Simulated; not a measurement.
**In_Mg (+1) in a 72-atom cell of MgF2 (P4_2/mnm)**

How does the lattice of MgF2 (P4_2/mnm) respond to In_Mg at charge +1, and which states lie at the filling edge? The model is a cell of 72 host atoms with 1 Mg taken out and 1 In put in.

Program: an electronic-structure code. Level of theory: plane-wave PAW DFT, PBEsol; relaxation and single points of a defect supercell at fixed charge in a uniform background. Results are calculated unless marked as measured.

### 1. The starting structure

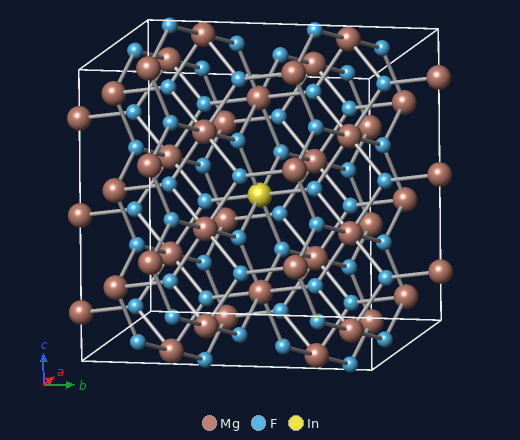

The starting structure, seen slightly off an axis (magnesium pink, fluorine blue, indium yellow). Some periodic images of atoms are drawn too.

The cell holds 72 atoms: 23 Mg, 48 F and 1 In. Cell: a = 9.279 Å, b = 9.279 Å, c = 9.191 Å, α = 90.0°, β = 90.0°, γ = 90.0°. It derives from MgF2 (space group P4_2/mnm). Nearest the centre at fractional (0.500, 0.500, 0.667): In68 at 0.00 Å, F15 at 1.99 Å, F71 at 1.99 Å, F28 at 2.00 Å, F54 at 2.00 Å, F34 at 2.00 Å, F48 at 2.00 Å, Mg62 at 3.06 Å. The cell carries charge +1.

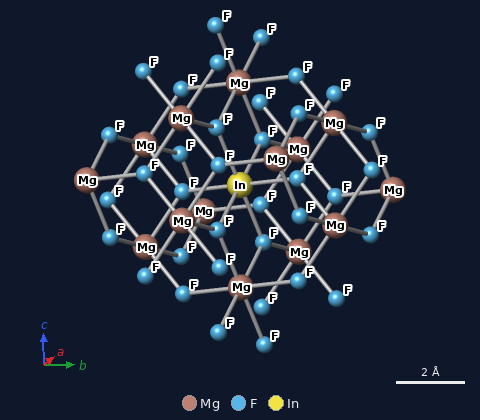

The atoms within 5 Å of the centre.

Known beforehand: the electronic dielectric constant, (2.03, 2.03, 2.06), and the static one, (5.73, 5.73, 4.84), from a response run on this crystal (DFPT, PBEsol) at that run's own cell.

The cell's shortest repeat is 9.2 Å.

### 2. Relaxation, PBEsol

Each atom starts 0.05 Å or so off its site in a random direction: a symmetric start keeps its symmetry, and would miss off-centre moves and Jahn–Teller distortions. Forces are taken at one point at (¼, ¼, ¼). The cell holds 1 electron fewer than the neutral one, with a uniform background that keeps it neutral on the whole.

Contents of qp1.relax/input.yaml:

```yaml
crystal:
  lattice:
    - [9.27873723, 0.0, 0.0]
    - [0.0, 9.27873723, 0.0]
    - [0.0, 0.0, 9.19092355]
  atoms:
    - { symbol: Mg, position: [0.25, 0.25, 0.16666667] }
    - { symbol: Mg, position: [0.0, 0.0, 0.0] }
    - { symbol: F, position: [0.34826869, 0.34826869, 0.0] }
    - { symbol: F, position: [0.40173131, 0.09826869, 0.16666667] }
    - { symbol: F, position: [0.15173131, 0.15173131, 0.0] }
    - { symbol: F, position: [0.09826869, 0.40173131, 0.16666667] }
    - { symbol: Mg, position: [0.25, 0.25, 0.5] }
    - { symbol: Mg, position: [0.0, 0.0, 0.33333333] }
    - { symbol: F, position: [0.34826869, 0.34826869, 0.33333333] }
    - { symbol: F, position: [0.40173131, 0.09826869, 0.5] }
    - { symbol: F, position: [0.15173131, 0.15173131, 0.33333333] }
    - { symbol: F, position: [0.09826869, 0.40173131, 0.5] }
    - { symbol: Mg, position: [0.25, 0.25, 0.83333333] }
    - { symbol: Mg, position: [0.0, 0.0, 0.66666667] }
    - { symbol: F, position: [0.34826869, 0.34826869, 0.66666667] }
    - { symbol: F, position: [0.40173131, 0.09826869, 0.83333333] }
    - { symbol: F, position: [0.15173131, 0.15173131, 0.66666667] }
    - { symbol: F, position: [0.09826869, 0.40173131, 0.83333333] }
    - { symbol: Mg, position: [0.25, 0.75, 0.16666667] }
    - { symbol: Mg, position: [0.0, 0.5, 0.0] }
    - { symbol: F, position: [0.34826869, 0.84826869, 0.0] }
    - { symbol: F, position: [0.40173131, 0.59826869, 0.16666667] }
    - { symbol: F, position: [0.15173131, 0.65173131, 0.0] }
    - { symbol: F, position: [0.09826869, 0.90173131, 0.16666667] }
    - { symbol: Mg, position: [0.25, 0.75, 0.5] }
    - { symbol: Mg, position: [0.0, 0.5, 0.33333333] }
    - { symbol: F, position: [0.34826869, 0.84826869, 0.33333333] }
    - { symbol: F, position: [0.40173131, 0.59826869, 0.5] }
    - { symbol: F, position: [0.15173131, 0.65173131, 0.33333333] }
    - { symbol: F, position: [0.09826869, 0.90173131, 0.5] }
    - { symbol: Mg, position: [0.25, 0.75, 0.83333333] }
    - { symbol: Mg, position: [0.0, 0.5, 0.66666667] }
    - { symbol: F, position: [0.34826869, 0.84826869, 0.66666667] }
    - { symbol: F, position: [0.40173131, 0.59826869, 0.83333333] }
    - { symbol: F, position: [0.15173131, 0.65173131, 0.66666667] }
    - { symbol: F, position: [0.09826869, 0.90173131, 0.83333333] }
    - { symbol: Mg, position: [0.75, 0.25, 0.16666667] }
    - { symbol: Mg, position: [0.5, 0.0, 0.0] }
    - { symbol: F, position: [0.84826869, 0.34826869, 0.0] }
    - { symbol: F, position: [0.90173131, 0.09826869, 0.16666667] }
    - { symbol: F, position: [0.65173131, 0.15173131, 0.0] }
    - { symbol: F, position: [0.59826869, 0.40173131, 0.16666667] }
    - { symbol: Mg, position: [0.75, 0.25, 0.5] }
    - { symbol: Mg, position: [0.5, 0.0, 0.33333333] }
    - { symbol: F, position: [0.84826869, 0.34826869, 0.33333333] }
    - { symbol: F, position: [0.90173131, 0.09826869, 0.5] }
    - { symbol: F, position: [0.65173131, 0.15173131, 0.33333333] }
    - { symbol: F, position: [0.59826869, 0.40173131, 0.5] }
    - { symbol: Mg, position: [0.75, 0.25, 0.83333333] }
    - { symbol: Mg, position: [0.5, 0.0, 0.66666667] }
    - { symbol: F, position: [0.84826869, 0.34826869, 0.66666667] }
    - { symbol: F, position: [0.90173131, 0.09826869, 0.83333333] }
    - { symbol: F, position: [0.65173131, 0.15173131, 0.66666667] }
    - { symbol: F, position: [0.59826869, 0.40173131, 0.83333333] }
    - { symbol: Mg, position: [0.75, 0.75, 0.16666667] }
    - { symbol: Mg, position: [0.5, 0.5, 0.0] }
    - { symbol: F, position: [0.84826869, 0.84826869, 0.0] }
    - { symbol: F, position: [0.90173131, 0.59826869, 0.16666667] }
    - { symbol: F, position: [0.65173131, 0.65173131, 0.0] }
    - { symbol: F, position: [0.59826869, 0.90173131, 0.16666667] }
    - { symbol: Mg, position: [0.75, 0.75, 0.5] }
    - { symbol: Mg, position: [0.5, 0.5, 0.33333333] }
    - { symbol: F, position: [0.84826869, 0.84826869, 0.33333333] }
    - { symbol: F, position: [0.90173131, 0.59826869, 0.5] }
    - { symbol: F, position: [0.65173131, 0.65173131, 0.33333333] }
    - { symbol: F, position: [0.59826869, 0.90173131, 0.5] }
    - { symbol: Mg, position: [0.75, 0.75, 0.83333333] }
    - { symbol: In, position: [0.5, 0.5, 0.66666667] }
    - { symbol: F, position: [0.84826869, 0.84826869, 0.66666667] }
    - { symbol: F, position: [0.90173131, 0.59826869, 0.83333333] }
    - { symbol: F, position: [0.65173131, 0.65173131, 0.66666667] }
    - { symbol: F, position: [0.59826869, 0.90173131, 0.83333333] }
  host:
    repeats: [2, 2, 3]
    atoms:
      - { symbol: Mg, position: [0.5, 0.5, 0.5] }
      - { symbol: Mg, position: [0.0, 0.0, 0.0] }
      - { symbol: F, position: [0.69653738, 0.69653738, 0.0] }
      - { symbol: F, position: [0.80346262, 0.19653738, 0.5] }
      - { symbol: F, position: [0.30346262, 0.30346262, 0.0] }
      - { symbol: F, position: [0.19653738, 0.80346262, 0.5] }
total_charge: 1
basis:
  ecutwfc: 420
  xc_grid: 2
hamiltonian:
  xc: pbesol
  pseudopotentials: { kind: paw, paw: { folder: soft_1 }, xc_functional: pbe }
kpoints:
  mp_grid: { grid: [1, 1, 1], shift: [0.25, 0.25, 0.25] }
scf:
  occupations: { method: fixed }
  max_iter: 60
output:
  forces: true
  charged_corrections:
    epsilon: [2.03, 2.03, 2.06]
    static_epsilon: [5.73, 5.73, 4.84]
    defect_position: [0.5, 0.5, 0.666667]
relax:
  f_tol: 0.02
  max_steps: 80
  random_displacement: { amplitude: 0.05, seed: 4335 }
checkpoint:
  write: "../qp1.relax.run"
  compress: false
  write_wavefunctions: true
  write_every: 100000
```

Started as:

```bash
$ dft run input.yaml --threads 4 --pin off --max-ram 7536MiB --backend cpu --events-out ev --progress --plain --runs-dir out
```

Numbers of over 12 decimals in the logs are rounded to 6 here.

The log of the run:

```text
[... repeated set-up lines and file paths are left out, and long positions are rounded to six places ...]
Engine: dft, aarch64-unknown-linux-gnu
Pseudopotentials: kind: paw
Pseudopotential: Mg, paw, valence charge 10, recommended cutoff 420 eV (normal), soft_1/Mg.paw
Pseudopotential: F, paw, valence charge 7, recommended cutoff 420 eV (normal), soft_1/F.paw
Pseudopotential: In, paw, valence charge 13, recommended cutoff 420 eV (normal), soft_1/In.paw
Functional definition: PBEsol
  exchange = pbesol_x
  correlation = pbesol_c
Crystal: 72 atoms, lattice volume = 791.292 Å³
Basis set: ecut = 420 eV, 15483 PW (Γ), exchange–correlation on 128×128×128 points (8 copies of the dense FFT grid, shifted against one another)
Bands: 361, of which v1, the nominal top of the filled ones, is band 289 counted from 1 (288 counted from 0)
Symmetry: 1 space group operations
k-points: 1
Non-local potential: Mg, projectors of the file, l = 0: 3, l = 1: 2, l = 2: 1
Non-local potential: F, projectors of the file, l = 0: 2, l = 1: 2, l = 2: 1
Non-local potential: In, projectors of the file, l = 0: 2, l = 1: 2, l = 2: 2, l = 3: 1
PAW form: soft (Blöchl's): semilocal exchange-correlation on the pseudo side does not see the compensation charge
PAW frozen core: Mg, regenerated for the run's functional, and the local potential with it (the file was generated under x = pbe(κ = 0.804, μ = 0.219515), c = pbe(β = 0.066725))
PAW frozen core: F, regenerated for the run's functional, and the local potential with it (the file was generated under x = pbe(κ = 0.804, μ = 0.219515), c = pbe(β = 0.066725))
PAW frozen core: In, regenerated for the run's functional, and the local potential with it (the file was generated under x = pbe(κ = 0.804, μ = 0.219515), c = pbe(β = 0.066725))
PAW one-centre angular grid: Mg, 110 points (default); XC on 64 Gauss nodes
PAW one-centre angular grid: F, 110 points (default); XC on 64 Gauss nodes
PAW one-centre angular grid: In, 590 points (default); XC on 64 Gauss nodes
Initial density: superposition of atomic densities (chi_scale 0.1, normalization cell, long waves kept (reshape's long-wave potential 0.20 eV rms))
Initial wavefunctions: pseudopotential atomic-orbital guess
Functional: x = pbesol(κ = 0.804, μ = 0.123457), c = pbesol(β = 0.046)
SCF iter   1: F=—  HF=-88071.512671 eV  |F-HF|=—  |Δ(HF+E_count)|=         —  Δρ=1.17e-1  dr2=7.33e1  ethr=3.10e-3  ⟨swp⟩=5.0  Hψ=1069  notcnv=0  defer=70
preconditioner: auto → Resta (q_TF=auto, 2.589 Å⁻¹)  ε∞=3.0  [insulator: Δε(μ)=5.273 eV  Ē_g=18.598 eV  n_scr=250 (ndim 8)  ℏωp=26.2 eV  f_vac=0.004  ε∞_Penn≈3.0]
SCF iter   2: F=—  HF=-88048.960414 eV  |F-HF|=—  |Δ(HF+E_count)|=    2.26e1  Δρ=4.90e-2  dr2=1.65e1  ethr=3.10e-3  ⟨swp⟩=3.0  Hψ=658  notcnv=0  defer=70
SCF iter   3: F=—  HF=-88045.435416 eV  |F-HF|=—  |Δ(HF+E_count)|=    3.52e0  Δρ=1.89e-2  dr2=2.92e0  ethr=2.86e-3  ⟨swp⟩=3.0  Hψ=564  notcnv=0  defer=70
SCF iter   4: F=—  HF=-88044.705633 eV  |F-HF|=—  |Δ(HF+E_count)|=   7.30e-1  Δρ=4.26e-3  dr2=1.78e-1  ethr=5.04e-4  ⟨swp⟩=2.0  Hψ=533  notcnv=0  defer=68
SCF iter   5: F=—  HF=-88044.710212 eV  |F-HF|=—  |Δ(HF+E_count)|=   4.58e-3  Δρ=1.44e-3  dr2=1.17e-2  ethr=3.07e-5  ⟨swp⟩=3.0  Hψ=566  notcnv=0  defer=70
SCF iter   6: F=—  HF=-88044.721192 eV  |F-HF|=—  |Δ(HF+E_count)|=   1.10e-2  Δρ=9.12e-4  dr2=3.58e-3  ethr=2.03e-6  ⟨swp⟩=3.0  Hψ=565  notcnv=0  defer=70
SCF iter   7: F=—  HF=-88044.722482 eV  |F-HF|=—  |Δ(HF+E_count)|=   1.29e-3  Δρ=1.57e-4  dr2=1.20e-4  ethr=6.19e-7  ⟨swp⟩=2.0  Hψ=569  notcnv=0  defer=70
SCF iter   8: F=—  HF=-88044.722676 eV  |F-HF|=—  |Δ(HF+E_count)|=   1.94e-4  Δρ=5.18e-5  dr2=1.26e-5  ethr=2.07e-8  ⟨swp⟩=2.0  Hψ=562  notcnv=0  defer=70
SCF iter   9: F=-88044.722684 eV  HF=-88044.722684 eV  |F-HF|=5.72e-7  |Δ(HF+E_count)|=   7.95e-6  Δρ=1.30e-5  dr2=8.86e-7  ethr=1.73e-9  ⟨swp⟩=4.0  Hψ=1002  notcnv=0
SCF 1 converged in 9 iterations: F = -88044.722684 eV  dr2 = 8.86e-7
  greatest PAW one-centre occupation: 1.000 electrons in one spin orbital (limit 2), on the Mg atom at site 55 (counted from 0), in its partial waves of l = 0
relax step   1: F+E_penalty+E_count = -88044.72268408 eV  Δ(F+E_penalty+E_count) = +0.000e0 eV  max|allowed force component| = 1.409e0 eV/Å  Δτ_max = 0.0000 Å  (9 SCF iters, dr2 threshold 1.00e-5 eV, accepted)
[... the SCF cycles and remarks between the steps are left out from here to the last step ...]
relax step   2: F+E_penalty+E_count = -88045.66258119 eV  Δ(F+E_penalty+E_count) = -9.399e-1 eV  max|allowed force component| = 8.621e-1 eV/Å  Δτ_max = 0.0727 Å  (5 SCF iters, dr2 threshold 1.00e-4 eV, accepted)
relax step   3: F+E_penalty+E_count = -88046.16099475 eV  Δ(F+E_penalty+E_count) = -4.984e-1 eV  max|allowed force component| = 1.903e-2 eV/Å  Δτ_max = 0.0896 Å  (5 SCF iters, dr2 threshold 4.65e-5 eV, accepted)
iter 1 solved again at ethr=6.96e-9 eV; its pass at ethr=3.10e-3 eV (dr2=4.02e-5 eV) is discarded
SCF iter   1: F=—  HF=-88046.160835 eV  |F-HF|=—  |Δ(HF+E_count)|=         —  Δρ=9.08e-5  dr2=4.03e-5  ethr=6.96e-9  ⟨swp⟩=1.0  Hψ=880  notcnv=0  defer=68
SCF iter   2: F=—  HF=-88046.160996 eV  |F-HF|=—  |Δ(HF+E_count)|=   1.61e-4  Δρ=4.63e-5  dr2=1.34e-5  ethr=6.96e-9  ⟨swp⟩=3.0  Hψ=542  notcnv=0  defer=68
SCF iter   3: F=—  HF=-88046.161004 eV  |F-HF|=—  |Δ(HF+E_count)|=   8.08e-6  Δρ=2.45e-5  dr2=3.35e-6  ethr=2.31e-9  ⟨swp⟩=2.0  Hψ=490  notcnv=0  defer=68
SCF iter   4: F=—  HF=-88046.161005 eV  |F-HF|=—  |Δ(HF+E_count)|=   6.26e-7  Δρ=4.15e-6  dr2=1.28e-7  ethr=5.80e-10  ⟨swp⟩=2.0  Hψ=490  notcnv=0  defer=68
SCF iter   5: F=-88046.161005 eV  HF=-88046.161005 eV  |F-HF|=5.95e-9  |Δ(HF+E_count)|=   7.99e-8  Δρ=2.09e-6  dr2=2.11e-8  ethr=1.73e-11  ⟨swp⟩=4.0  Hψ=1002  notcnv=0
SCF 4 converged in 5 iterations: F = -88046.161005 eV  dr2 = 2.11e-8
relax step   4: F+E_penalty+E_count = -88046.16100486 eV  Δ(F+E_penalty+E_count) = -1.011e-5 eV  max|allowed force component| = 1.934e-2 eV/Å  Δτ_max = 0.0000 Å  (5 SCF iters, accepted)
NSCF: frozen V_eff on 1 k-points
the band table was solved once a step of the walk had ended and its energy, with any forces and stress, was formed, with the checks that follow a solve (1505 applications of the Hamiltonian). They found nothing against the state; [...]
SCF converged after 5 iterations
Free energy (F): -88046.161005 eV
Harris-Foulkes:  -88046.161005 eV  (|F-HF|=5.95e-9)
Internal energy: -88046.161005 eV  (E = F + TS)
E sigma→0 (E₀):  -88046.161005 eV
Fermi energy:    2.377288 eV
--- Per-component energies (eV) ---
  E_band       = -9516.782094
  E_kinetic    = 11389.599835
  E_local      = -65548.993445  (includes V_loc(G=0)·N_el)
  E_nonlocal   = 9023.331553
  E_hartree    = 22989.401773
  E_xc         = -4412.043187
  E_vxc        = -5605.724483  (∫ρ·V_xc dr)
  E_paw        = -20328.110177  (= ΣΔE_a)
  E_vpaw       = -4753.839659  (= ΣTr[D̂ρ^β])
  E_aug_tail   = 0.030635  (compensation charges beyond the density's cutoff)
  E_ewald      = -41163.004976
  E_core_change = 3.626985  (= ΣΔE_core)
  E_smearing   = -0.000000  (= −TS)
  E_closure    = 0.000000  (closes the sum)
  E_deformation_potential = 13.051045  (in the stress; not in F)
  Σ components = -88046.161005   (vs F -88046.161005, Δ=0.00e0)
--- Forces (eV/Å), atoms counted from 1 ---
  atom   1  Mg     0.00735582     0.00838505    -0.00157178
  atom   2  Mg    -0.00026592     0.00077871    -0.00082610
  [... 12 atoms left out ...]
  atom  15  F     -0.00728758    -0.00320266     0.00321296
  [... 12 atoms left out ...]
  atom  28  F     -0.01060167     0.00483238     0.00114285
  [... 5 atoms left out ...]
  atom  34  F     -0.00766749     0.00997839     0.00162220
  atom  35  F     -0.01472952     0.00074985     0.00395919
  [... 12 atoms left out ...]
  atom  48  F      0.00482518    -0.00381319     0.00000347
  [... 5 atoms left out ...]
  atom  54  F      0.00639135    -0.00434024     0.00140550
  [... 1 atom left out ...]
  atom  56  Mg     0.00132159    -0.00654769    -0.00634370
  [... 5 atoms left out ...]
  atom  62  Mg     0.00416707    -0.00248440     0.00409171
  [... 5 atoms left out ...]
  atom  68  In     0.00085626     0.00186267    -0.00802852
  [... 2 atoms left out ...]
  atom  71  F     -0.00093333     0.00425777     0.00249845
  [... 1 atom left out ...]
  max |Σ_I F_I| component: 2.88e-5 eV/Å
--- Charged-cell corrections in eV (Makov–Payne, q = +1.000 e, ε = [5.730, 5.730, 4.840]) ---
  F (periodic)     = -88046.161005  (uncorrected; the corrections below are reported, never added to it)
  E_corr1          = +0.406973  (monopole, q²α_M/2ε̄L, of the cell on which ε is isotropic)
  F Makov-Payne    = -88045.754032  (F + E_corr1; no measured alignment; for a localised charge, not one spread in a band: unchecked)
  no potential alignment in this run, which stands beside a crystal: run the host's input off dft write-host-input, and read the two finished runs by dft place-levels (neither reads a slab, a wire or a sheet, whose cell leaves a vacuum)
--- Band table (eV) ---
  k-point 0: bands = ["-68.1796", "-68.1774", "-67.9984", "-67.9972", [... 353 left out ...] "17.9813", "18.0324", "18.0787", "18.0858"]
--- Relaxed structure (4 steps of the walk, 4 accepted, 0 SCFs on fresh bases) ---
  F+E_penalty+E_count = -88046.16100486 eV   max|allowed force component| = 1.934e-2 eV/Å
  atoms:
    - { symbol: Mg, position: [0.251338, 0.250447, 0.166909] }
    - { symbol: Mg, position: [0.000441, -0.000317, 0.002272] }
    [... 12 atoms left out ...]
    - { symbol: F, position: [0.343682, 0.342707, 0.666818] }
    [... 12 atoms left out ...]
    - { symbol: F, position: [0.400486, 0.600230, 0.492372] }
    [... 5 atoms left out ...]
    - { symbol: F, position: [0.400214, 0.599943, 0.841394] }
    - { symbol: F, position: [0.157174, 0.648532, 0.666718] }
    [... 12 atoms left out ...]
    - { symbol: F, position: [0.600633, 0.399288, 0.492227] }
    [... 5 atoms left out ...]
    - { symbol: F, position: [0.600610, 0.399222, 0.841510] }
    [... 1 atom left out ...]
    - { symbol: Mg, position: [0.500406, 0.499775, 0.008090] }
    [... 5 atoms left out ...]
    - { symbol: Mg, position: [0.500314, 0.499744, 0.325658] }
    [... 5 atoms left out ...]
    - { symbol: In, position: [0.500481, 0.499564, 0.666911] }
    [... 2 atoms left out ...]
    - { symbol: F, position: [0.657569, 0.656205, 0.666925] }
    [... 1 atom left out ...]
```

The job ended after 56 s (4 threads of Arm Neoverse V1, shared host; peak memory 1.8 GiB).

The steps of the relaxation:

```csv
step,energy less that of the first step (eV),largest force component (eV/Å)
1,0.0000,1.4091
2,-0.9399,0.8621
3,-1.4383,0.0190
4,-1.4383,0.0193
```

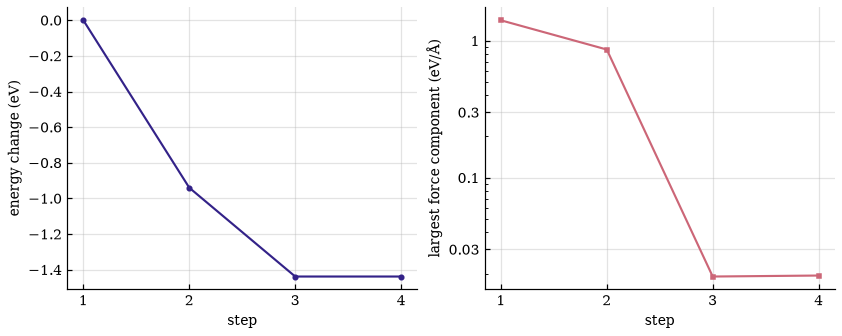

Energy and largest force along the relaxation.

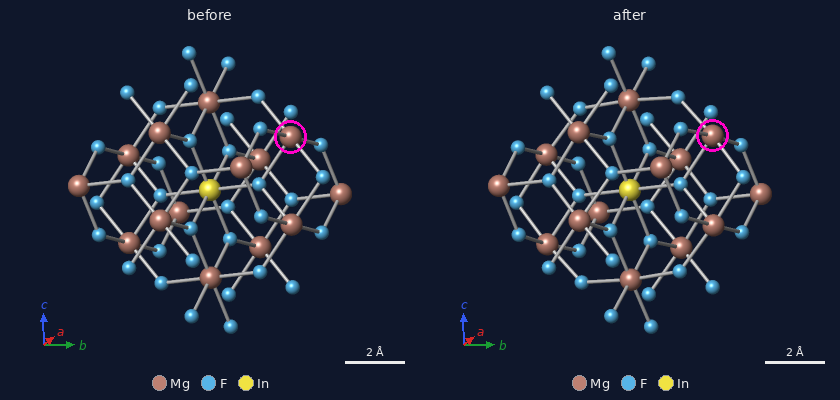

Before and after: the atoms that start within 5 Å of the centre. Mg67, which moves most, is ringed if it is among them.

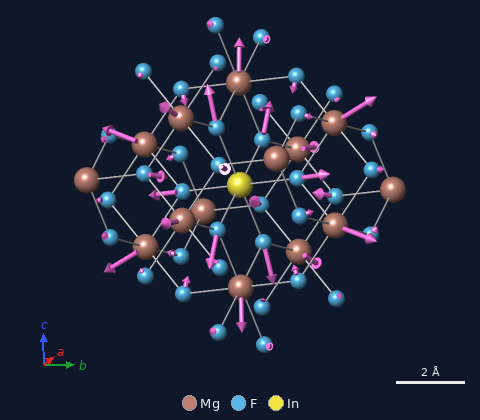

Displacements in the relaxation from the typed sites near the centre, exaggerated, the mean shift taken out; the longest in the cell stands for 0.09 Å.

The atoms that moved most (Å, from the sites as typed, ahead of the random displacement, the mean shift of all atoms taken out):

```csv
atom,dx,dy,dz,length
Mg67,0.059,0.058,0.036,0.090
Mg13,-0.057,-0.058,0.036,0.089
Mg7,-0.058,-0.057,-0.034,0.089
Mg61,0.056,0.056,-0.035,0.087
F54,0.018,-0.020,0.073,0.078
F48,0.018,-0.019,-0.073,0.078
F34,-0.018,0.019,0.072,0.077
F28,-0.016,0.022,-0.072,0.077
```

The largest force component ends at 0.0193 eV/Å, within the tolerance of 0.02 eV/Å. The energy fell by 1.44 eV, counted from the randomly displaced start.

Neighbours of In68 at the end:

```csv
atom,distance (Å)
F15,2.058
F71,2.058
F34,2.075
F54,2.075
F28,2.075
F48,2.075
Mg56,3.136
Mg62,3.136
```

[end of part 1 of 2]

[Logs are printed without paths, hosts, clocks, repeated set-up lines and the standing remarks that a program may print on its own settings, such as how far it seeks lower states.]

[Hosts, paths, dates, database ids (printed as entryN), source tags and the programs' standing remarks are cut or masked in the printed files.]

[A defect's name tells the site on which it was built; relaxed atoms can leave that site.]

[For some hosts the program warned that the k-mesh of the response run may be too coarse for force constants and the static dielectric constant; such warnings are not shown here.]
